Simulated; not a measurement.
# GaN (F-43m): a band-gap study from PBE to G0W0 at the band limit

Wanted: the gap of GaN (F-43m) by functionals, hybrids and G0W0, carried to the basis limit, with what remains uncertain.

Main program and level: unnamed code; density functionals, hybrids, G0W0, plane waves, PAW.

**Experimental background.**

- Gap 3.23 eV: absorption onset (direct gap at Gamma) of unexcited film, from imaginary part of dielectric function; spectroscopic ellipsometry (steady-state reference of time-resolved measurement); 300 K; film on 3C-SiC/Si(001) (“Femtosecond pump-probe absorption edge spectroscopy of cubic GaN”, 2022, arxiv:2206.02223).

Report form: the programs' logs are mostly left out.

In doubt: masses and optical values from hybrid runs of this build are listed as unsure (step 14), which bears on the screening that GW takes from such a start.

## Step 1: The structure

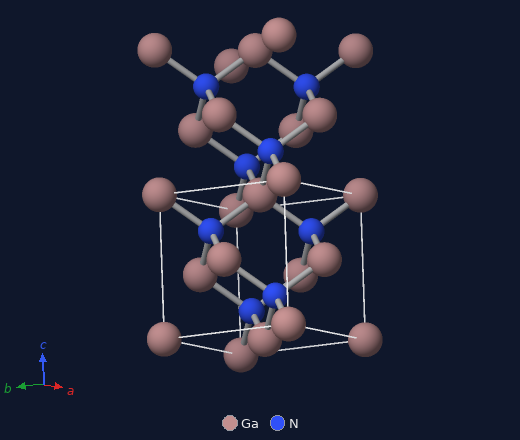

The starting structure, seen from a free direction (gallium pink, nitrogen blue). 1×1×2 cells are drawn. This picture shows the conventional cell, with its axes. Bonds to atoms that aren't drawn are left out. Some periodic images of atoms are drawn too.

The cell and positions are those that the Materials Project relaxed with its own functionals (PBE, PBE+U or r2SCAN), kept fixed. This is not the form that GaN usually takes at ambient conditions.

## Step 2: PBE bands

The cheap functional maps the bands first; the places of the edges decide which points the dearer methods must see.

This step: DFT, PBE, plane waves, PAW; PAW set soft_1.

Contents of input.yaml:

```yaml
crystal:
  lattice:
    - [0.0, 2.2535006075, 2.2535006075]
    - [2.2535006075, 0.0, 2.2535006075]
    - [2.2535006075, 2.2535006075, 0.0]
  atoms:
    - { symbol: Ga, position: [0.0, 0.0, 0.0] }
    - { symbol: "N", position: [0.75, 0.75, 0.75] }
kpoints:
  mp_grid: { grid: [8, 8, 8] }
  band_path:
    path:
      - [[0.0, 0.0, 0.0], [-0.5, -0.5, 0.0], [-0.375, -0.375, 0.25]]
      - [[-0.375, 0.0, 0.375], [0.0, 0.0, 0.0], [0.0, 0.0, 0.5], [-0.5, -0.25, 0.25], [-0.5, -0.5, 0.0]]
    npoints: 10
hamiltonian:
  xc: pbe
  pseudopotentials: { kind: paw, paw: { folder: soft_1 } }
scf:
  occupations: { method: fermi_dirac, width: 0.02 }
  n_extra_bands: 4
output:
  eigenvalues: true
  write_density: true
  write_potential: true
  elf: true
  volumetric_format: npy
```

Started as:

```
> dft run input.yaml --threads 3 --pin off --max-ram 92160MiB --backend cuda --events-out ev --progress --plain --runs-dir out --devices 1 --max-vram 13GiB
```

Run time: 12 s. Hardware: 1 × NVIDIA H100 80GB HBM3 (shared by 6 runs) with 3 threads of AMD EPYC 7R13 (Zen 3), shared host; peak memory 0.89 GiB.

Numbers from this step:

- filled bands: 9
- gap: 1.718 eV
- valence top at: Γ
- conduction bottom at: Γ
- least direct gap: 1.718 eV

The gap is direct, at Γ.

The electronic bands at the labelled points (eV, zero at the top of the highest nominally filled band):

```csv
point,band 6,band 7,band 8,band 9,band 10,band 11,band 12,band 13
Γ,-13.17,0.00,0.00,0.00,1.72,10.32,10.32,10.32
X,-11.47,-6.12,-2.70,-2.70,3.35,6.67,11.70,13.96
U,-11.31,-5.86,-4.25,-2.17,5.00,7.86,11.07,12.84
jump to K,-11.31,-5.86,-4.25,-2.17,5.00,7.86,11.07,12.84
Γ,-13.17,0.00,0.00,0.00,1.72,10.32,10.32,10.32
L,-11.90,-7.03,-0.97,-0.97,4.64,8.72,10.37,10.37
W,-11.19,-5.69,-3.69,-3.63,6.22,8.39,10.27,11.11
X,-11.47,-6.12,-2.70,-2.70,3.35,6.67,11.70,13.96
```

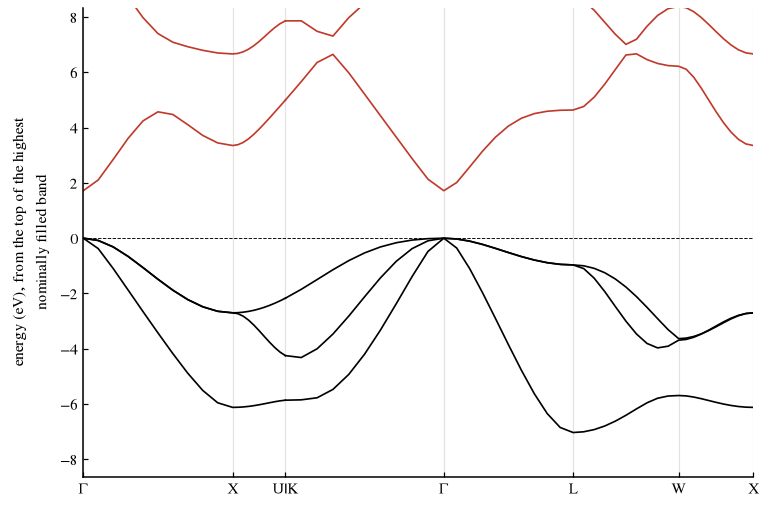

Electronic bands along the path; lines of filled and empty bands in two colours.

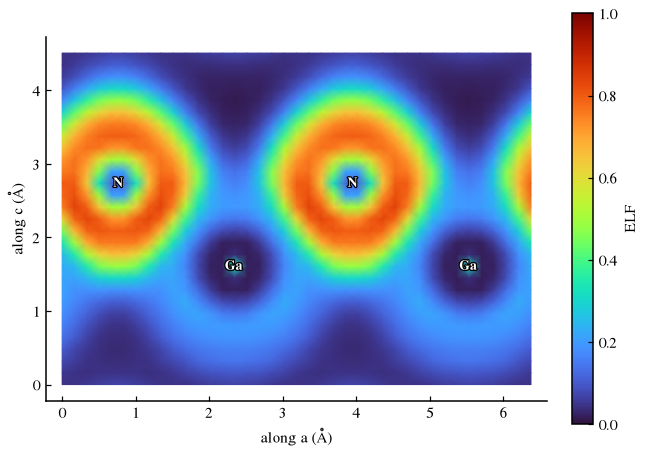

ELF in the ac plane of a cell with a along [110], b along [-110] and c along [001] of the cube at fractional y = 0.000, with atoms of Ga and N within 0.2 Å of it. It is the smooth field of the valence electrons, not physical close to the nuclei. The map starts off the cell's origin, so that atoms lie inside it.

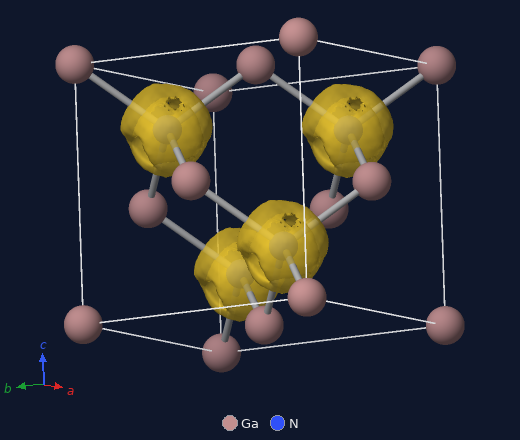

Surface of ELF = 0.77. Bonds to atoms that aren't drawn are left out.

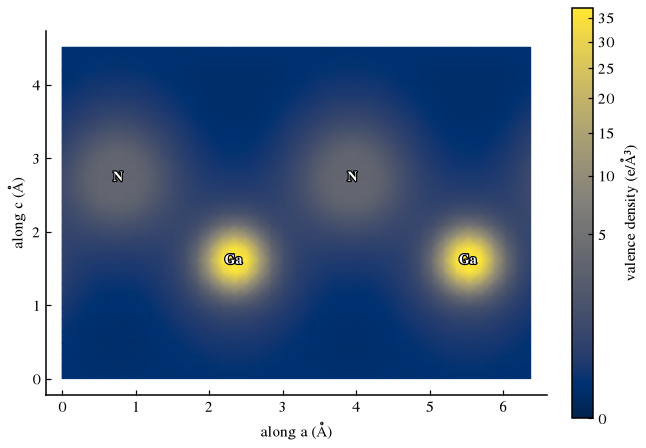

Valence density in the ac plane of a cell with a along [110], b along [-110] and c along [001] of the cube at fractional y = 0.000, with atoms of Ga and N within 0.2 Å of it. It is the smooth field of the valence electrons, not physical close to the nuclei. The map starts off the cell's origin, so that atoms lie inside it. The colour scale is stretched toward low values.

## Step 3: LDA

A second semilocal functional shows how much of the gap hangs on that choice alone.

This step: DFT, LDA, plane waves, PAW; PAW set soft_1.

Contents of input.yaml:

```yaml
crystal:
  lattice:
    - [0.0, 2.2535006075, 2.2535006075]
    - [2.2535006075, 0.0, 2.2535006075]
    - [2.2535006075, 2.2535006075, 0.0]
  atoms:
    - { symbol: Ga, position: [0.0, 0.0, 0.0] }
    - { symbol: "N", position: [0.75, 0.75, 0.75] }
kpoints:
  mp_grid: { grid: [8, 8, 8] }
  band_path:
    path:
      - [0.0, 0.0, 0.0]
      - [-0.5, -0.5, 0.0]
      - [-0.375, -0.375, 0.25]
      - [-0.375, 0.0, 0.375]
      - [0.0, 0.0, 0.5]
      - [-0.5, -0.25, 0.25]
    npoints: 1
hamiltonian:
  xc: lda
  pseudopotentials: { kind: paw, paw: { folder: soft_1 }, xc_functional: pbe }
scf:
  occupations: { method: fixed }
  n_extra_bands: 4
output:
  eigenvalues: true
```

Run time: 4.1 s. Hardware: 1 × NVIDIA H100 80GB HBM3 (shared by 6 runs) with 3 threads; peak memory 0.85 GiB; 2.6 s of CPU time.

Numbers from this step:

| Item | Value |
| --- | --- |
| gap | 1.736 eV |
| valence top at | Γ |
| conduction bottom at | Γ |
| least direct gap | 1.736 eV |

The gap stands +0.02 eV against PBE.

## Step 4: PBE+SOC

The many-body steps leave out spin-orbit coupling, so its effect is taken from a two-component run, with twice the bands.

This step: DFT, PBE with spin-orbit coupling, plane waves, PAW; PAW set soft_1.

Edit input.yaml of step 3 so:

```diff
@@ -20,7 +20,10 @@
 hamiltonian:
-  xc: lda
-  pseudopotentials: { kind: paw, paw: { folder: soft_1 }, xc_functional: pbe }
+  xc: pbe
+  pseudopotentials: { kind: paw_fr, paw: { folder: soft_1 } }
 scf:
   occupations: { method: fixed }
-  n_extra_bands: 4
+  n_extra_bands: 8
+magnetization:
+  noncollinear: true
+  spin_orbit: true
 output:
```

It took 8.1 s on 1 × NVIDIA H100 80GB HBM3 (shared by 6 runs) with 3 threads; peak memory 0.88 GiB.

This step gave:

* gap: 1.715 eV
* valence top at: Γ
* conduction bottom at: Γ
* least direct gap: 1.715 eV

The gap is that of PBE.

## Step 5: r2SCAN

r2SCAN sits between gradient functionals and hybrids in what it does to gaps, at little more than semilocal cost.

This step: DFT, r2SCAN, plane waves, PAW; PAW set soft_1.

Edit input.yaml of step 4 so:

```diff
@@ -20,10 +20,7 @@
 hamiltonian:
-  xc: pbe
-  pseudopotentials: { kind: paw_fr, paw: { folder: soft_1 } }
+  xc: r2scan
+  pseudopotentials: { kind: paw, paw: { folder: soft_1 } }
 scf:
   occupations: { method: fixed }
-  n_extra_bands: 8
-magnetization:
-  noncollinear: true
-  spin_orbit: true
+  n_extra_bands: 4
 output:
```

Elapsed: 9.4 s, on 1 × NVIDIA H100 80GB HBM3 (shared by 6 runs) with 3 threads; peak memory 0.89 GiB; 2.9 s of CPU time.

This step gave:

| Quantity | Value |
| --- | --- |
| gap | 2.129 eV |
| valence top at | Γ |
| conduction bottom at | Γ |
| least direct gap | 2.129 eV |

The gap stands +0.41 eV against PBE.

## Step 6: HSE06

HSE06 mixes in a quarter of exact exchange at short range. Exchange couples all pairs of k points, which makes a full band path dear, so levels are read on the mesh and at chosen points.

This step: DFT, HSE06, plane waves, PAW; PAW set soft_1.

Edit input.yaml of step 5 so:

```diff
@@ -9,3 +9,3 @@
 kpoints:
-  mp_grid: { grid: [8, 8, 8] }
+  mp_grid: { grid: [6, 6, 6] }
   band_path:
@@ -20,3 +20,3 @@
 hamiltonian:
-  xc: r2scan
+  xc: hse06
   pseudopotentials: { kind: paw, paw: { folder: soft_1 } }
```

The job ended after 19 s (1 × NVIDIA H100 80GB HBM3 (shared by 6 runs) with 3 threads; peak memory 1.1 GiB; 14 s of CPU time).

This step gave:

```
gap                  : 2.961 eV
valence top at       : Γ
conduction bottom at : Γ
least direct gap     : 2.961 eV
```

The gap stands +1.24 eV against PBE.

## Step 7: PBE0

PBE0 differs from HSE06 by long-range exchange, so the pair shows what that tail is worth.

This step: DFT, PBE0, plane waves, PAW; PAW set soft_1.

Edit input.yaml of step 6 so:

```diff
@@ -20,3 +20,3 @@
 hamiltonian:
-  xc: hse06
+  xc: pbe0
   pseudopotentials: { kind: paw, paw: { folder: soft_1 } }
@@ -27 +27,5 @@
   eigenvalues: true
+  write_density: true
+  write_potential: true
+  elf: true
+  volumetric_format: npy
```

Wall time 13 s (1 × NVIDIA H100 80GB HBM3 (shared by 6 runs) with 3 threads); peak memory 1.1 GiB.

This step gave:

```yaml
gap: 3.654 eV
valence_top_at: Γ
conduction_bottom_at: Γ
least_direct_gap: 3.654 eV
```

The gap stands +1.94 eV against PBE.

## Step 8: DDH-PBE0

Here the share of exact exchange is set once to one over ε∞ of the semilocal ground state, the screening that GW applies at long range.

This step: DFT, dielectric-dependent PBE0 (fraction 1/eps_inf of PBE), plane waves, PAW; PAW set soft_1.

Edit input.yaml of step 7 so:

```diff
@@ -8,2 +8,3 @@
     - { symbol: "N", position: [0.75, 0.75, 0.75] }
+  host: atoms
 kpoints:
@@ -20,3 +21,6 @@
 hamiltonian:
-  xc: pbe0
+  xc:
+    exchange: pbe
+    correlation: pbe
+    exx: { coeff: inverse_dielectric }
   pseudopotentials: { kind: paw, paw: { folder: soft_1 } }
```

Run time: 23 s. Hardware: 1 × NVIDIA H100 80GB HBM3 (shared by 6 runs) with 3 threads; peak memory 1.1 GiB.

Numbers from this step:

```
gap                     : 2.998 eV
valence top at          : Γ
conduction bottom at    : Γ
least direct gap        : 2.998 eV
exact-exchange fraction : 0.1679
```

The gap stands +1.28 eV against PBE; the share of exchange is 0.168, one over an ε∞ of 6.0.

## Step 9: Dielectric tensor

ε∞ sets how strongly the crystal screens. Perturbation theory gives it with local fields and without a sum over empty bands.

This step: dielectric response by perturbation theory, PBE, plane waves, PAW; PAW set soft_1.

Contents of input.yaml:

```yaml
crystal:
  lattice:
    - [0.0, 2.2535006075, 2.2535006075]
    - [2.2535006075, 0.0, 2.2535006075]
    - [2.2535006075, 2.2535006075, 0.0]
  atoms:
    - { symbol: Ga, position: [0.0, 0.0, 0.0] }
    - { symbol: "N", position: [0.75, 0.75, 0.75] }
kpoints:
  mp_grid: { grid: [8, 8, 8] }
hamiltonian:
  xc: pbe
  pseudopotentials: { kind: paw, paw: { folder: soft_1 } }
scf:
  occupations: { method: fixed }
dielectric: {}
```

Run time: 18 s. Hardware: 1 × NVIDIA H100 80GB HBM3 (shared by 6 runs) with 3 threads; peak memory 1 GiB; 21 s of CPU time.

This step gave:

```yaml
stated_error_of_eps_infinity: 0.02
```

One over ε∞ averages 0.17, under the quarter of exact exchange in PBE0, which by this rule of thumb may open the gap too far.

High-frequency dielectric tensor:

```
5.96 0.00 0.00
0.00 5.96 0.00
0.00 0.00 5.96
```

## Step 10: G0W0, 6×6×6 mesh, 24 empty bands, screening to 60 eV, PAW set soft_1 files

G0W0 replaces the xc potential by the self-energy, built once from these orbitals. Only a window of levels is corrected, while the sums run over the empty bands that the input names. This step takes PAW set soft_1 files.

This step: G0W0 on PBE, plane waves, PAW; PAW set soft_1.

input.yaml, the sections that differ from step 9:

```yaml
kpoints:
  mp_grid: { grid: [6, 6, 6] }
gw:
  n_empty_bands: 24
  ecut_chi: 60
  qp_bands: [v2, c2]
  qp_kpoints: band_edges
  screening: { model: contour_deformation }
# crystal, hamiltonian, scf: as in step 9
# dielectric: removed
```

It took 13 s on 1 × NVIDIA H100 80GB HBM3 (shared by 6 runs) with 3 threads; peak memory 0.98 GiB; 7.3 s of CPU time.

Numbers from this step:

| Quantity | Value |
| --- | --- |
| bands summed | 33 |
| RPA ε∞ on this mesh (eigenvalues) | 6.732, 6.732, 6.732 |
| plane waves in the screening matrix | 27 |
| G0W0 gap on the mesh | 2.646 eV |
| k of the valence top | 0, 0, 0 |
| k of the conduction bottom | 0, 0, 0 |
| starting gap on the mesh | 1.717 eV |
| least direct G0W0 gap on the computed points | 2.646 eV |

The gap on the mesh goes from 1.72 eV to 2.65 eV, a correction of +0.93 eV. Between the two edge states, bare exchange in place of the xc potential would open the gap by 7.87 eV, and correlation takes back 6.94 eV.

## Step 11: G0W0, 6×6×6 mesh, 68 empty bands, screening to 120 eV, PAW set soft_1 files

Bands and screening cutoff are moved together, since each hides the error of the other.

Edit input.yaml of step 10 so:

```diff
@@ -16,4 +16,4 @@
 gw:
-  n_empty_bands: 24
-  ecut_chi: 60
+  n_empty_bands: 68
+  ecut_chi: 120
   qp_bands: [v2, c2]
```

Elapsed: 10 s, on 1 × NVIDIA H100 80GB HBM3 (shared by 6 runs) with 3 threads; peak memory 0.98 GiB.

This step gave:

| Property | Result |
| --- | --- |
| bands summed | 77 |
| RPA ε∞ on this mesh (eigenvalues) | 6.641, 6.641, 6.641 |
| plane waves in the screening matrix | 65 |
| G0W0 gap on the mesh | 2.793 eV |
| k of the valence top | 0, 0, 0 |
| k of the conduction bottom | 0, 0, 0 |
| starting gap on the mesh | 1.717 eV |
| least direct G0W0 gap on the computed points | 2.793 eV |

Against the run with 6×6×6 mesh, 24 empty bands, screening to 60 eV, PAW set soft_1 files, the gap moves by +0.15 eV.

## Step 12: G0W0, 6×6×6 mesh, 146 empty bands, screening to 200 eV, PAW set soft_1 files

Edit input.yaml of step 11 so:

```diff
@@ -16,4 +16,4 @@
 gw:
-  n_empty_bands: 68
-  ecut_chi: 120
+  n_empty_bands: 146
+  ecut_chi: 200.0
   qp_bands: [v2, c2]
```

Elapsed: 16 s, on 1 × NVIDIA H100 80GB HBM3 (shared by 6 runs) with 3 threads; peak memory 1.1 GiB; 17 s of CPU time.

Numbers from this step:

| Item | Value |
| --- | --- |
| bands summed | 155 |
| RPA ε∞ on this mesh (eigenvalues) | 6.601, 6.601, 6.601 |
| plane waves in the screening matrix | 169 |
| q-points in the mesh | 216 |
| G0W0 gap on the mesh | 2.831 eV |
| k of the valence top | 0, 0, 0 |
| k of the conduction bottom | 0, 0, 0 |
| starting gap on the mesh | 1.717 eV |
| Z at the valence top | 0.7619 |
| Z at the conduction bottom | 0.7964 |
| least direct G0W0 gap on the computed points | 2.831 eV |

Against the run with 6×6×6 mesh, 68 empty bands, screening to 120 eV, PAW set soft_1 files, the gap moves by +0.04 eV.

Limits: finite bands, cutoff and mesh; no spin-orbit coupling. v1 is the top filled band, c1 the lowest empty one. Levels before and after the correction, in eV, zero at the valence-band top of each column:

```csv
,conduction bottom,valence top
Kohn-Sham,1.72,0.00
G0W0,2.83,0.00
```

```csv
,level,occupation,energy (eV)
Kohn-Sham,Γ v2-v1,2,0.000
Kohn-Sham,Γ c1,0,1.717
Kohn-Sham,Γ c2,0,10.314
G0W0,Γ v2-v1,2,0.000
G0W0,Γ c1,0,2.831
G0W0,Γ c2,0,11.611
```

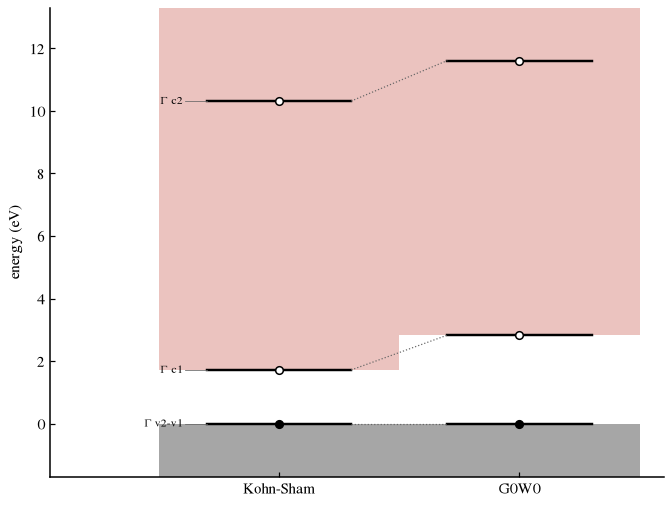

Levels before and after the correction. Shaded: valence and conduction bands. Filled marks are occupied levels, open marks empty ones.

How the two edges are built up, in eV (the quasiparticle level is the starting level plus Σx plus Σc less Vxc):

```csv
run,edge,start,Σx,Σc,Vxc,Z,QP
33 bands,valence top,9.64,-23.90,3.52,-20.27,0.77,9.53
33 bands,conduction bottom,11.36,-11.48,-3.42,-15.71,0.80,12.18
77 bands,valence top,9.64,-23.90,3.14,-20.27,0.76,9.15
77 bands,conduction bottom,11.36,-11.48,-3.65,-15.71,0.80,11.94
155 bands,valence top,9.64,-23.90,2.89,-20.27,0.76,8.91
155 bands,conduction bottom,11.36,-11.48,-3.86,-15.71,0.80,11.74
```

## Step 13: G0W0@PBE, 4×4×4 mesh, 68 empty bands, screening to 120 eV, PAW set soft_1 files

Only the mesh changes. It samples the long-range screening, which converges on its own terms. Bands and cutoff differ from the step before, so it is read against an earlier run that matches them.

Edit input.yaml of step 12 so:

```diff
@@ -9,3 +9,3 @@
 kpoints:
-  mp_grid: { grid: [6, 6, 6] }
+  mp_grid: { grid: [4, 4, 4] }
 hamiltonian:
@@ -16,4 +16,4 @@
 gw:
-  n_empty_bands: 146
-  ecut_chi: 200.0
+  n_empty_bands: 68
+  ecut_chi: 120
   qp_bands: [v2, c2]
```

Run time: 8.9 s. Hardware: 1 × NVIDIA H100 80GB HBM3 (shared by 6 runs) with 3 threads; peak memory 0.98 GiB; 5 s of CPU time.

This step gave:

```
bands summed                                 : 77
RPA ε∞ on this mesh (eigenvalues)            : 9.830, 9.830, 9.830
plane waves in the screening matrix          : 65
G0W0 gap on the mesh                         : 2.673 eV
k of the valence top                         : 0, 0, 0
k of the conduction bottom                   : 0, 0, 0
starting gap on the mesh                     : 1.699 eV
least direct G0W0 gap on the computed points : 2.673 eV
```

Against the run with 6×6×6 mesh, 68 empty bands, screening to 120 eV, PAW set soft_1 files, the gap moves by −0.12 eV.

## Step 14: G0W0@HSE06, 6×6×6 mesh, 68 empty bands, screening to 120 eV, PAW set soft_1 files

One-shot GW remembers its start. Another functional's orbitals and levels show by how much.

This step: G0W0 on HSE06, plane waves, PAW; PAW set soft_1.

Edit input.yaml of step 13 so:

```diff
@@ -9,5 +9,5 @@
 kpoints:
-  mp_grid: { grid: [4, 4, 4] }
+  mp_grid: { grid: [6, 6, 6] }
 hamiltonian:
-  xc: pbe
+  xc: hse06
   pseudopotentials: { kind: paw, paw: { folder: soft_1 } }
```

Elapsed: 26 s, on 1 × NVIDIA H100 80GB HBM3 (shared by 6 runs) with 3 threads; peak memory 1.2 GiB.

Numbers from this step:

| Property | Result |
| --- | --- |
| bands summed | 77 |
| RPA ε∞ on this mesh (eigenvalues) | 4.725, 4.725, 4.725 |
| plane waves in the screening matrix | 65 |
| G0W0 gap on the mesh | 3.407 eV |
| k of the valence top | 0, 0, 0 |
| k of the conduction bottom | 0, 0, 0 |
| starting gap on the mesh | 2.961 eV |
| least direct G0W0 gap on the computed points | 3.407 eV |

Against the run with 6×6×6 mesh, 68 empty bands, screening to 120 eV, PAW set soft_1 files on PBE, the gap moves by +0.61 eV, while the start moved by +1.24 eV.

(Part 1 of 2 ends here.)

[Paths, hosts, dates, memory and timing lines, banners, echoed tables and standing remarks are left out of the program output.]

[Logs are printed without paths, hosts, clocks, repeated set-up lines and the standing remarks that a program may print on its own settings, such as how far it seeks lower states.]

[Runs of the session that timed out or met a known fault of the program may be left out.]

[Cells called generated may have been cut or substituted from an entry of the Crystallography Open Database or the Materials Project.]

[Hosts, paths, dates, database ids (printed as entryN), source tags and the programs' standing remarks are cut or masked in the printed files.]
